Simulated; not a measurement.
# NaLi3: single points about a listed cell

Aim: see how energy, forces, stress and gap of NaLi3 answer to moves of single atoms, further strains and shifts, distortions that keep the symmetry, other functionals. Nothing is relaxed unless a step says so.

Method: DFT PBEsol, scalar-relativistic, plane waves, PAW.

## Step 1: The system as given

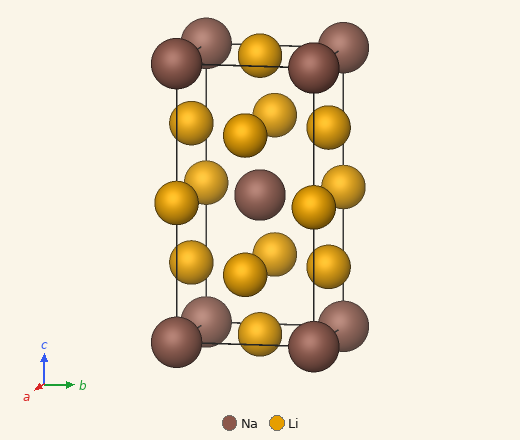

The starting structure, seen slightly off an axis (sodium brown, lithium amber). Atoms on the faces are drawn again on the opposite ones. The cell drawn here is the conventional one.

Structure file:

```xyz
4
Lattice="-2.3158 2.3158 4.6482 2.3158 -2.3158 4.6482 2.3158 2.3158 -4.6482" Properties=species:S:1:pos:R:3 pbc="T T T"
Na    0.0000    0.0000    9.2963
Li    0.0000    2.3158    2.3241
Li    2.3158    0.0000    2.3241
Li    0.0000    0.0000    4.6482
```

The structure comes from the Materials Project (structure only).

## Step 2: A distortion of lower symmetry

What differs from the listed cell: strain xx, yy, zz, yz, xz, xy = +7.0, +4.1, +3.8, -1.5, +0.0, +0.0 %; atoms moved by 0.10 Å root mean square, at most 0.15 Å.

File input.yaml:

```yaml
crystal:
  lattice:
    - [-2.4772924703, 2.3405912746, 4.7895415874]
    - [2.4772924703, -2.4828249063, 4.8604060656]
    - [2.4772924703, 2.4828249063, -4.8604060656]
  atoms:
    - { symbol: Na, position: [-0.0077140584, 0.0125808601, -0.0202949185] }
    - { symbol: Li, position: [0.7450829049, 0.2511207761, 0.4939621288] }
    - { symbol: Li, position: [0.2606311134, 0.7453773194, 0.5152537941] }
    - { symbol: Li, position: [0.50200004, 0.4909210445, 0.0110789956] }
basis:
  ecutwfc: 420
kpoints:
  mp_grid: { grid: [10, 10, 10] }
hamiltonian:
  xc: pbesol
scf:
  occupations: { method: gaussian, width: 0.1 }
output:
  forces: true
  stress: true
  eigenvalues: true
```

Standard output (excerpt; [...] marks lines left out):

```text
Warning: RAYON_NUM_THREADS=1 ignored (pool sized by the plan → 1); use --threads N
[...]
Pseudopotentials: kind: paw
Pseudopotential: Na, paw, valence charge 9, recommended cutoff 420 eV (normal), Na.paw
Pseudopotential: Li, paw, valence charge 3, recommended cutoff 420 eV (normal), Li.paw
Functional definition: PBEsol
[...]
Crystal: 4 atoms, lattice volume = 115.282 Å³
Basis set: ecut = 420 eV, 2231 PW (Γ), exchange–correlation on 80×90×90 points (8 copies of the dense FFT grid, shifted against one another)
Bands: 13, of which v1, the nominal top of the filled ones, is band 9 counted from 1 (8 counted from 0)
Symmetry: 2 space group operations
Space group: Cm (ITA 8), of the structure as read, at distance tolerance 4.9e-5 Å
k-points: 282 of 1000 (time reversal used)
[...]
SCF iter   1: F=—  HF=-2084.583264 eV  |F-HF|=—  |Δ(HF+E_count)|=         —  Δρ=1.65e-3  dr2=3.06e-3  ethr=1.77e-3  ⟨swp⟩=4.1  Hψ=17313  notcnv=0
[...]
SCF iter   6: F=-2084.579822 eV  HF=-2084.579822 eV  |F-HF|=3.98e-8  |Δ(HF+E_count)|=   1.53e-8  Δρ=6.83e-6  dr2=3.82e-8  ethr=5.56e-10  ⟨swp⟩=5.3  Hψ=17040  notcnv=0
[...]
SCF converged after 6 iterations
Free energy (F): -2084.579822 eV
[...]
E sigma→0 (E₀):  -2084.575182 eV
Entropy (-TS):   -0.009280 eV (-2.320 meV/atom)
Fermi energy:    0.766150 eV
[...]
--- Forces (eV/Å), atoms counted from 1 ---
  atom   1  Na     0.00000000     0.12151313    -0.11110587
  atom   2  Li     0.00000000     0.03658873     0.03863983
  atom   3  Li     0.00000000    -0.07091499     0.04737710
  atom   4  Li     0.00000000    -0.08718233     0.02509057
[...]
--- Stress (GPa, compression-positive) ---
       -1.554812       0.000000       0.000000
        0.000000      -1.448309       0.284517
        0.000000       0.284517      -1.325499
  P = ⅓ Tr σ = -1.4429 GPa (-14.429 kbar)
--- Band table (eV; the first three rows and the last of 282) ---
  k-point 0: bands = ["-51.5261", "-45.8672", "-45.8632", "-45.8414", "-23.6159", "-23.6138", "-23.6099", "-2.4912", "2.2580", "3.2483", "3.5078", "3.8767", "3.9678"]
[...]
```

It took 21 s on 1 thread of an x86-64 CPU, shared host; peak memory 0.8 GiB.

## Step 3: A single atom displaced

Against the listed cell: atom 3 (Li) moved by 0.04 Å.

File input.yaml:

```yaml
crystal:
  lattice:
    - [-2.31583262, 2.31583262, 4.6481579]
    - [2.31583262, -2.31583262, 4.6481579]
    - [2.31583262, 2.31583262, -4.6481579]
  atoms:
    - { symbol: Na, position: [0.0, 0.0, 0.0] }
    - { symbol: Li, position: [0.75, 0.25, 0.5] }
    - { symbol: Li, position: [0.25, 0.7597157281, 0.5097157281] }
    - { symbol: Li, position: [0.5, 0.5, 0.0] }
basis:
  ecutwfc: 420
kpoints:
  mp_grid: { grid: [12, 12, 12] }
hamiltonian:
  xc: pbesol
scf:
  occupations: { method: gaussian, width: 0.1 }
output:
  forces: true
  stress: true
  eigenvalues: true
  populations: true
```

Standard output (excerpt; [...] marks lines left out):

```text
Warning: RAYON_NUM_THREADS=1 ignored (pool sized by the plan → 1); use --threads N
[...]
Pseudopotentials: kind: paw
Pseudopotential: Na, paw, valence charge 9, recommended cutoff 420 eV (normal), Na.paw
Pseudopotential: Li, paw, valence charge 3, recommended cutoff 420 eV (normal), Li.paw
Functional definition: PBEsol
[...]
Crystal: 4 atoms, lattice volume = 99.714 Å³
Basis set: ecut = 420 eV, 1975 PW (Γ), exchange–correlation on 80×80×80 points (8 copies of the dense FFT grid, shifted against one another)
Bands: 13, of which v1, the nominal top of the filled ones, is band 9 counted from 1 (8 counted from 0)
Symmetry: 2 space group operations
Space group: Cm (ITA 8), of the structure as read, at distance tolerance 4.6e-5 Å
k-points: 476 of 1728 (time reversal used)
[...]
Free energy (F): -2084.694243 eV
[...]
E sigma→0 (E₀):  -2084.689538 eV
Entropy (-TS):   -0.009411 eV (-2.353 meV/atom)
Fermi energy:    1.242896 eV
[...]
--- Forces (eV/Å), atoms counted from 1 ---
  atom   1  Na     0.01472781     0.00000000    -0.00093047
  atom   2  Li     0.02094933     0.00000000     0.00006008
  atom   3  Li    -0.04760660     0.00000000     0.00024337
  atom   4  Li     0.01192908     0.00000000     0.00062705
[...]
--- Stress (GPa, compression-positive) ---
       -0.323316       0.000000      -0.031562
        0.000000      -0.323350       0.000000
       -0.031562       0.000000      -0.269607
  P = ⅓ Tr σ = -0.3054 GPa (-3.054 kbar)
--- Band table (eV; the first three rows and the last of 476) ---
  k-point 0: bands = ["-50.9097", "-45.1296", "-45.1224", "-45.1193", "-23.0028", "-23.0027", "-22.9981", "-2.2489", "2.7232", "4.0968", "4.0988", "4.7341", "4.8148"]
[...]
--- Löwdin populations: 4 sites ---
  site symbol       q [e]
     0     Na      8.9588
     1     Li      2.8954
     2     Li      2.8954
     3     Li      2.9429
  spilling = 0.017082 (of n_electrons = 18.000000)
```

Wall time 42 s (1 thread of an x86-64 CPU, shared host); peak memory 0.97 GiB.

By site:

| atom | Löwdin electrons |
| --- | --- |
| Na1 | 8.96 |
| Li2 | 2.90 |
| Li3 | 2.90 |
| Li4 | 2.94 |

The Löwdin counts miss 0.31 of the 18 electrons, which the atomic orbitals do not span, so they are no charges.

## Step 4: Functional and cell changed: r2SCAN

The change: strain xx, yy, zz, yz, xz, xy = -2.5, -2.5, -2.5, +0.0, +0.0, +0.0 %.

File input.yaml:

```yaml
crystal:
  lattice:
    - [-2.2574967963, 2.2574967963, 4.5310708025]
    - [2.2574967963, -2.2574967963, 4.5310708025]
    - [2.2574967963, 2.2574967963, -4.5310708025]
  atoms:
    - { symbol: Na, position: [0.0, 0.0, 0.0] }
    - { symbol: Li, position: [0.75, 0.25, 0.5] }
    - { symbol: Li, position: [0.25, 0.75, 0.5] }
    - { symbol: Li, position: [0.5, 0.5, 0.0] }
basis:
  ecutwfc: 500
kpoints:
  mp_grid: { grid: [12, 12, 12] }
hamiltonian:
  xc: r2scan
scf:
  occupations: { method: gaussian, width: 0.1 }
output:
  forces: true
  stress: true
  eigenvalues: true
```

Standard output (excerpt; [...] marks lines left out):

```text
Warning: RAYON_NUM_THREADS=1 ignored (pool sized by the plan → 1); use --threads N
[...]
Pseudopotentials: kind: paw
Pseudopotential: Na, paw, valence charge 9, recommended cutoff 500 eV (meta_gga), Na.paw
Pseudopotential: Li, paw, valence charge 3, recommended cutoff 500 eV (meta_gga), Li.paw
Functional definition: r2SCAN
[...]
Crystal: 4 atoms, lattice volume = 92.367 Å³
Basis set: ecut = 500 eV, 2373 PW (Γ), exchange–correlation on 180×180×180 points (64 copies of the dense FFT grid, shifted against one another)
Bands: 13, of which v1, the nominal top of the filled ones, is band 9 counted from 1 (8 counted from 0)
Symmetry: 16 space group operations
Space group: I4/mmm (ITA 139), of the structure as read, at distance tolerance 4.5e-5 Å
k-points: 163 of 1728
[...]
SCF iter   1: F=—  HF=-2103.832540 eV  |F-HF|=—  |Δ(HF+E_count)|=         —  Δρ=5.00e-3  dr2=1.11e-2  dr2_τ=1.04e-3  ethr=1.77e-3  ⟨swp⟩=3.2  Hψ=9920  notcnv=0
[...]
SCF iter   6: F=-2103.827571 eV  HF=-2103.827571 eV  |F-HF|=5.22e-8  |Δ(HF+E_count)|=   7.36e-8  Δρ=7.51e-6  dr2=5.94e-8  dr2_τ=8.48e-10  ethr=5.56e-10  ⟨swp⟩=3.2  Hψ=8366  notcnv=0
[...]
SCF converged after 6 iterations
Free energy (F): -2103.827571 eV
[...]
E sigma→0 (E₀):  -2103.823468 eV
Entropy (-TS):   -0.008207 eV (-2.052 meV/atom)
Fermi energy:    1.568339 eV
[...]
--- Forces (eV/Å), atoms counted from 1 ---
  atom   1  Na    -0.00000000     0.00000000     0.00000000
  atom   2  Li     0.00000000    -0.00000000     0.00000000
  atom   3  Li     0.00000000    -0.00000000     0.00000000
  atom   4  Li     0.00000000     0.00000000     0.00000000
[...]
--- Stress (GPa, compression-positive) ---
        1.106835       0.000000       0.000000
        0.000000       1.106835      -0.000000
       -0.000000      -0.000000       1.164008
  P = ⅓ Tr σ = 1.1259 GPa (11.259 kbar)
--- Band table (eV; the first three rows and the last of 163) ---
  k-point 0: bands = ["-53.3167", "-46.8263", "-46.8160", "-46.8126", "-23.7395", "-23.7395", "-23.7354", "-2.3652", "3.2664", "4.8168", "4.8168", "5.4516", "5.6456"]
[...]
```

It took 11 s on 1 thread of an x86-64 CPU, shared host; peak memory 0.96 GiB.

## Step 5: A change within the space group

The change: strain xx, yy, zz, yz, xz, xy = +2.0, +2.0, +0.5, +0.0, +0.0, +0.0 %.

File input.yaml:

```yaml
crystal:
  lattice:
    - [-2.3618250558, 2.3618250558, 4.6707479474]
    - [2.3618250558, -2.3618250558, 4.6707479474]
    - [2.3618250558, 2.3618250558, -4.6707479474]
  atoms:
    - { symbol: Na, position: [0.0, 0.0, 0.0] }
    - { symbol: Li, position: [0.75, 0.25, 0.5] }
    - { symbol: Li, position: [0.25, 0.75, 0.5] }
    - { symbol: Li, position: [0.5, 0.5, 0.0] }
basis:
  ecutwfc: 420
kpoints:
  mp_grid: { grid: [12, 12, 12] }
hamiltonian:
  xc: pbesol
scf:
  occupations: { method: gaussian, width: 0.1 }
output:
  forces: true
  stress: true
  eigenvalues: true
```

Standard output (excerpt; [...] marks lines left out):

```text
Warning: RAYON_NUM_THREADS=1 ignored (pool sized by the plan → 1); use --threads N
[...]
Pseudopotentials: kind: paw
Pseudopotential: Na, paw, valence charge 9, recommended cutoff 420 eV (normal), Na.paw
Pseudopotential: Li, paw, valence charge 3, recommended cutoff 420 eV (normal), Li.paw
Functional definition: PBEsol
[...]
Crystal: 4 atoms, lattice volume = 104.218 Å³
Basis set: ecut = 420 eV, 2055 PW (Γ), exchange–correlation on 80×80×80 points (8 copies of the dense FFT grid, shifted against one another)
Bands: 13, of which v1, the nominal top of the filled ones, is band 9 counted from 1 (8 counted from 0)
Symmetry: 16 space group operations
Space group: I4/mmm (ITA 139), of the structure as read, at distance tolerance 4.7e-5 Å
k-points: 163 of 1728
[...]
SCF iter   1: F=—  HF=-2084.683215 eV  |F-HF|=—  |Δ(HF+E_count)|=         —  Δρ=1.73e-3  dr2=2.69e-3  ethr=1.77e-3  ⟨swp⟩=4.1  Hψ=10054  notcnv=0
[...]
SCF iter   6: F=-2084.679986 eV  HF=-2084.679986 eV  |F-HF|=2.84e-8  |Δ(HF+E_count)|=   2.03e-8  Δρ=6.39e-6  dr2=3.05e-8  ethr=5.56e-10  ⟨swp⟩=5.4  Hψ=9705  notcnv=0
[...]
SCF converged after 6 iterations
Free energy (F): -2084.679986 eV
[...]
E sigma→0 (E₀):  -2084.675088 eV
Entropy (-TS):   -0.009797 eV (-2.449 meV/atom)
Fermi energy:    1.084576 eV
[...]
--- Forces (eV/Å), atoms counted from 1 ---
  atom   1  Na     0.00000000     0.00000000     0.00000000
  atom   2  Li    -0.00000000    -0.00000000    -0.00000000
  atom   3  Li     0.00000000     0.00000000     0.00000000
  atom   4  Li     0.00000000     0.00000000     0.00000000
[...]
--- Stress (GPa, compression-positive) ---
       -0.763807      -0.000000      -0.000000
       -0.000000      -0.763807       0.000000
       -0.000000       0.000000      -0.682354
  P = ⅓ Tr σ = -0.7367 GPa (-7.367 kbar)
--- Band table (eV; the first three rows and the last of 163) ---
  k-point 0: bands = ["-51.0976", "-45.3611", "-45.3563", "-45.3395", "-23.1888", "-23.1888", "-23.1852", "-2.3295", "2.6463", "3.8578", "3.8578", "4.4759", "4.5414"]
[...]
```

Wall time 5.4 s (1 thread of an x86-64 CPU, shared host); peak memory 0.55 GiB.

[end of part 1 of 2]
